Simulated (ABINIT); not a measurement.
## Run report: LaSb, geometry relaxation (part 1 of 3)

The run: geometry relaxation of LaSb (Fm-3m, 2 atoms in the cell). Method and program: Kohn-Sham DFT of a periodic cell, LDA, HGH LDA semicore, no spin polarisation (ABINIT 10.8.3).

The structure derives from an entry of the Crystallography Open Database.

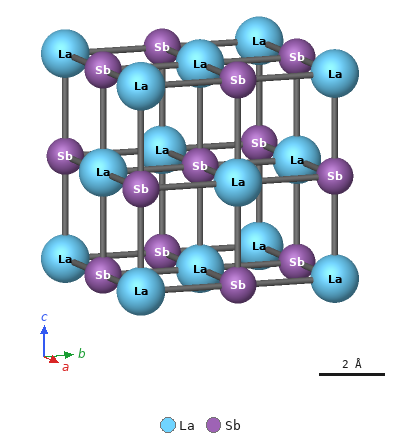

**Figure 1.** The starting structure (ball-and-stick view of the cell 4 times as large as that of the calculation, set on its symmetry axes, seen slightly off an axis). An atom can appear more than once, as a periodic image.

Input:
```
# Pseudopotentials
pp_dirpath "./"
pseudos "La_sc.hgh, Sb.hgh"

# Structure
acell 8.6721856409 8.6721856409 8.6721856409
rprim
     0.0000000000     0.7071067812     0.7071067812
     0.7071067812     0.0000000000     0.7071067812
     0.7071067812     0.7071067812     0.0000000000
ntypat 2
znucl 57 51
natom 2
typat 1 2
chkprim 0
chksymtnons 0
tolsym 1.0e-6
xred
            0.0            0.0            0.0
            1/2            1/2            1/2

# Plane-wave basis
ecut 1115.666836 eV
ecutsm 0.5

# k points
kptopt 1
ngkpt 5 5 5
nshiftk 1
shiftk 0.0 0.0 0.0

# Exchange and correlation
ixc 7

# Bands and occupations
nband 15
occopt 3
tsmear 0.00183747

# SCF cycle
nstep 80
tolvrs 1.0e-12

# Output
iomode 3
prteig 0
prtebands 0
prtwf 0
prtden 0

# Relaxation
ionmov 2
optcell 2
ntime 50
tolmxf 2.0e-5
dilatmx 1.08
```

Run on 1 thread of Arm Neoverse V1, 24 GiB of memory available, shared host.

Run as:
```bash
abinit run.abi > log 2>&1
```

What the program printed:
```
.Version 10.8.3 of ABINIT
 Symmetries : space group Fm -3 m (#225); Bravais cF (face-center cubic)
================================================================================
 Values of the parameters that define the memory need of the present run
     intxc =       0    ionmov =       2      iscf =       7    lmnmax =       7
     lnmax =       7     mgfft =      54  mpssoang =       4    mqgrid =    3001
     natom =       2  nloc_mem =       1    nspden =       1   nspinor =       1
    nsppol =       1      nsym =      48    n1xccc =       0    ntypat =       2
    occopt =       3   xclevel =       1
       mpw =        7319          nfft =      157464          nkpt =          10
================================================================================
================================================================================

--------------------------------------------------------------------------------
------------- Echo of variables that govern the present computation ------------
--------------------------------------------------------------------------------
 -outvars: echo values of preprocessed input variables --------
            acell      8.6721856409E+00  8.6721856409E+00  8.6721856409E+00 Bohr
              amu      1.38905500E+02  1.21753000E+02
          chkprim           0
      chksymtnons           0
          dilatmx      1.08000000E+00
             ecut      4.10000000E+01 Hartree
           ecutsm      5.00000000E-01 Hartree
           ionmov           2
              ixc           7
         kptrlatt        5    0    0      0    5    0      0    0    5
          kptrlen      4.33609282E+01
            natom           2
            nband          15
            ngfft          54      54      54
             nkpt          10
            nstep          80
             nsym          48
            ntime          50
           ntypat           2
           occopt           3
          optcell           2
           prtden           0
        prtebands           0
           prteig           0
            prtwf           0
            rprim      0.0000000000E+00  7.0710678120E-01  7.0710678120E-01
                       7.0710678120E-01  0.0000000000E+00  7.0710678120E-01
                       7.0710678120E-01  7.0710678120E-01  0.0000000000E+00
          spgroup         225
           tolmxf      2.00000000E-05
           tolsym      1.00000000E-06
           tolvrs      1.00000000E-12
           tsmear      1.83747000E-03 Hartree
            typat      1  2
           xangst      0.0000000000E+00  0.0000000000E+00  0.0000000000E+00
                       3.2449999978E+00  3.2449999978E+00  3.2449999978E+00
            xcart      0.0000000000E+00  0.0000000000E+00  0.0000000000E+00
                       6.1321612745E+00  6.1321612745E+00  6.1321612745E+00
             xred      0.0000000000E+00  0.0000000000E+00  0.0000000000E+00
                       5.0000000000E-01  5.0000000000E-01  5.0000000000E-01
            znucl       57.00000   51.00000

================================================================================

 chkinp: Checking input parameters for consistency.

================================================================================
== DATASET  1 ==================================================================

--- !DatasetInfo
iteration_state: {dtset: 1, }
dimensions: {natom: 2, nkpt: 10, mband: 15, nsppol: 1, nspinor: 1, nspden: 1, mpw: 7319, }
cutoff_energies: {ecut:  41.0, pawecutdg:  -1.0, }
electrons: {nelect:   1.60000000E+01, charge:   0.00000000E+00, occopt:   3.00000000E+00, tsmear:   1.83747000E-03, }
meta: {optdriver: 0, ionmov: 2, optcell: 2, iscf: 7, paral_kgb: 0, }
...

 Exchange-correlation functional for the present dataset will be:
  LDA: Perdew-Wang 92 LSD fit to Ceperley-Alder data - ixc=7
  J.P.Perdew and Y.Wang, PRB 45, 13244 (1992)

 Real(R)+Recip(G) space primitive vectors, cartesian coordinates (Bohr,Bohr^-1):
 R(1)=  0.0000000  6.1321613  6.1321613  G(1)= -0.0815373  0.0815373  0.0815373
 R(2)=  6.1321613  0.0000000  6.1321613  G(2)=  0.0815373 -0.0815373  0.0815373
 R(3)=  6.1321613  6.1321613  0.0000000  G(3)=  0.0815373  0.0815373 -0.0815373
 Unit cell volume ucvol=  4.6118025E+02 bohr^3
 Angles (23,13,12)=  6.00000000E+01  6.00000000E+01  6.00000000E+01 degrees

 getcut: wavevector=  0.0000  0.0000  0.0000  ngfft=  54  54  54
         ecut(hartree)=     47.822   => boxcut(ratio)=   2.00094

--- Pseudopotential description ------------------------------------------------
- pspini: atom type   1  psp file is ./La_sc.hgh
  57.00000  11.00000     10605                znucl, zion, pspdat
    3    1    3    0      2001   0.00000      pspcod,pspxc,lmax,lloc,mmax,r2well

 pspatm : COMMENT -
  the projectors are not normalized,
  so that the KB energies are not consistent with
  definition in PRB44, 8503 (1991).
  However, this does not influence the results obtained hereafter.

- pspini: atom type   2  psp file is ./Sb.hgh
  51.00000   5.00000     10605                znucl, zion, pspdat
    3    1    2    0      2001   0.00000      pspcod,pspxc,lmax,lloc,mmax,r2well

 pspatm : COMMENT -
  the projectors are not normalized,
  so that the KB energies are not consistent with
  definition in PRB44, 8503 (1991).
  However, this does not influence the results obtained hereafter.

   1.43475000E+03                                ecore*ucvol(ha*bohr**3)
--------------------------------------------------------------------------------

================================================================================

=== [ionmov= 2] Broyden-Fletcher-Goldfarb-Shanno method (forces)
================================================================================

--- Iteration: ( 1/50) Internal Cycle: (1/1)
--------------------------------------------------------------------------------

---SELF-CONSISTENT-FIELD CONVERGENCE--------------------------------------------

--- !BeginCycle
iteration_state: {dtset: 1, itime: 1, icycle: 1, }
solver: {iscf: 7, nstep: 80, nline: 4, wfoptalg: 0, }
tolerances: {tolvrs: 1.00E-12, }
...

     iter   Etot(hartree)      deltaE(h)  residm     vres2
 ETOT  1  -37.099269613626    -3.710E+01 7.526E-02 6.198E+03
 ETOT  2  -37.452244137319    -3.530E-01 5.774E-02 2.407E+01
 ETOT  3  -37.454577107452    -2.333E-03 2.970E-02 1.606E+00
 ETOT  4  -37.455028879620    -4.518E-04 1.896E-02 2.389E-01
 ETOT  5  -37.455197564480    -1.687E-04 7.135E-03 2.792E-02
 ETOT  6  -37.455255273806    -5.771E-05 6.030E-03 2.945E-02
 ETOT  7  -37.455278311517    -2.304E-05 2.923E-03 1.004E-02
 ETOT  8  -37.455287720514    -9.409E-06 2.913E-03 1.006E-03
 ETOT  9  -37.455290940864    -3.220E-06 1.600E-03 1.940E-03
 ETOT 10  -37.455292446225    -1.505E-06 1.996E-03 9.977E-05
 ETOT 11  -37.455292961316    -5.151E-07 7.877E-04 5.633E-04
 ETOT 12  -37.455293242584    -2.813E-07 8.316E-04 9.411E-06
 ETOT 13  -37.455293345885    -1.033E-07 4.183E-04 3.546E-05
 ETOT 14  -37.455293397975    -5.209E-08 3.059E-04 9.553E-06
 ETOT 15  -37.455293420336    -2.236E-08 2.054E-04 1.532E-05
 ETOT 16  -37.455293432147    -1.181E-08 2.031E-04 9.473E-06
 ETOT 17  -37.455293417565     1.458E-08 1.463E-04 3.304E-04
 ETOT 18  -37.455293433992    -1.643E-08 1.599E-04 1.062E-04
 ETOT 19  -37.455293428767     5.225E-09 1.195E-04 2.081E-04
 ETOT 20  -37.455293431486    -2.719E-09 1.350E-04 1.881E-04
 ETOT 21  -37.455293439020    -7.534E-09 1.036E-04 6.340E-05
 ETOT 22  -37.455293441591    -2.571E-09 1.191E-04 2.602E-05
 ETOT 23  -37.455293443081    -1.490E-09 9.300E-05 6.566E-06
 ETOT 24  -37.455293443581    -4.995E-10 1.074E-04 1.217E-08
 ETOT 25  -37.455293443592    -1.171E-11 8.465E-05 4.990E-07
 ETOT 26  -37.455293443637    -4.511E-11 9.751E-05 2.431E-07
 ETOT 27  -37.455293443657    -1.914E-11 7.734E-05 1.132E-07
 ETOT 28  -37.455293443669    -1.199E-11 8.871E-05 2.047E-09
 ETOT 29  -37.455293443672    -3.539E-12 7.062E-05 1.089E-10
 ETOT 30  -37.455293443673    -1.201E-12 8.064E-05 6.039E-11
 ETOT 31  -37.455293443674    -7.674E-13 6.435E-05 2.254E-11
 ETOT 32  -37.455293443676    -1.378E-12 7.320E-05 2.906E-11
 ETOT 33  -37.455293443675     7.603E-13 5.849E-05 9.498E-13

 At SCF step   33       vres2   =  9.50E-13 < tolvrs=  1.00E-12 =>converged.

 Cartesian components of stress tensor (hartree/bohr^3)
  sigma(1 1)=  7.64256723E-05  sigma(3 2)=  0.00000000E+00
  sigma(2 2)=  7.64256723E-05  sigma(3 1)=  0.00000000E+00
  sigma(3 3)=  7.64256723E-05  sigma(2 1)=  0.00000000E+00

--- !ResultsGS
iteration_state: {dtset: 1, itime: 1, icycle: 1, }
comment   : Summary of ground state results
lattice_vectors:
- [  0.0000000,   6.1321613,   6.1321613, ]
- [  6.1321613,   0.0000000,   6.1321613, ]
- [  6.1321613,   6.1321613,   0.0000000, ]
lattice_lengths: [   8.67219,    8.67219,    8.67219, ]
lattice_angles: [ 60.000,  60.000,  60.000, ] # degrees, (23, 13, 12)
lattice_volume:   4.6118025E+02
convergence: {deltae:  7.603E-13, res2:  9.498E-13, residm:  5.849E-05, diffor: null, }
etotal    :  -3.74552934E+01
entropy   :   0.00000000E+00
fermie    :   9.91007477E-02
cartesian_stress_tensor: # hartree/bohr^3
- [  7.64256723E-05,   0.00000000E+00,   0.00000000E+00, ]
- [  0.00000000E+00,   7.64256723E-05,   0.00000000E+00, ]
- [  0.00000000E+00,   0.00000000E+00,   7.64256723E-05, ]
pressure_GPa:  -2.2485E+00
xred      :
- [  0.0000E+00,   0.0000E+00,   0.0000E+00, La]
- [  5.0000E-01,   5.0000E-01,   5.0000E-01, Sb]
cartesian_forces: # hartree/bohr
- [ -0.00000000E+00,  -0.00000000E+00,  -0.00000000E+00, ]
- [ -0.00000000E+00,  -0.00000000E+00,  -0.00000000E+00, ]
force_length_stats: {min:   0.00000000E+00, max:   0.00000000E+00, mean:   0.00000000E+00, }
...

 Integrated electronic density in atomic spheres:
 ------------------------------------------------
 Atom  Sphere_radius  Integrated_density
    1        2.00000          6.02092711
    2        2.00000          1.60057563

---OUTPUT-----------------------------------------------------------------------

 Cartesian coordinates (xcart) [bohr]
  0.00000000000000E+00  0.00000000000000E+00  0.00000000000000E+00
  6.13216127450566E+00  6.13216127450566E+00  6.13216127450566E+00
 Reduced coordinates (xred)
  0.00000000000000E+00  0.00000000000000E+00  0.00000000000000E+00
  5.00000000000000E-01  5.00000000000000E-01  5.00000000000000E-01
 Cartesian forces (fcart) [Ha/bohr]; max,rms= 0.00000E+00 0.00000E+00 (free atoms)
 -0.00000000000000E+00 -0.00000000000000E+00 -0.00000000000000E+00
 -0.00000000000000E+00 -0.00000000000000E+00 -0.00000000000000E+00
 Gradient of E wrt nuclear positions in reduced coordinates (gred)
  0.00000000000000E+00  0.00000000000000E+00  0.00000000000000E+00
  0.00000000000000E+00  0.00000000000000E+00  0.00000000000000E+00
 Scale of Primitive Cell (acell) [bohr]
  8.67218564090000E+00  8.67218564090000E+00  8.67218564090000E+00
 Real space primitive translations (rprimd) [bohr]
  0.00000000000000E+00  6.13216127450566E+00  6.13216127450566E+00
  6.13216127450566E+00  0.00000000000000E+00  6.13216127450566E+00
  6.13216127450566E+00  6.13216127450566E+00  0.00000000000000E+00
 Unitary Cell Volume (ucvol) [Bohr^3]=  4.61180249799355E+02
 Angles (23,13,12)= [degrees]
  6.00000000000000E+01  6.00000000000000E+01  6.00000000000000E+01
 Lengths [Bohr]
  8.67218564106499E+00  8.67218564106499E+00  8.67218564106499E+00
 Stress tensor in cartesian coordinates (strten) [Ha/bohr^3]
  7.64256723095932E-05  0.00000000000000E+00  0.00000000000000E+00
  0.00000000000000E+00  7.64256723095940E-05  0.00000000000000E+00
  0.00000000000000E+00  0.00000000000000E+00  7.64256723095932E-05
 Total energy (etotal) [Ha]= -3.74552934436747E+01

--- Iteration: ( 2/50) Internal Cycle: (1/1)
--------------------------------------------------------------------------------

---SELF-CONSISTENT-FIELD CONVERGENCE--------------------------------------------

--- !BeginCycle
iteration_state: {dtset: 1, itime: 2, icycle: 1, }
solver: {iscf: 7, nstep: 80, nline: 4, wfoptalg: 0, }
tolerances: {tolvrs: 1.00E-12, }
...
```

Cost: the LDA cell relaxation behind this (2 atoms in its input) took 7 min on one thread of Arm Neoverse V1. The machine was shared with other jobs.
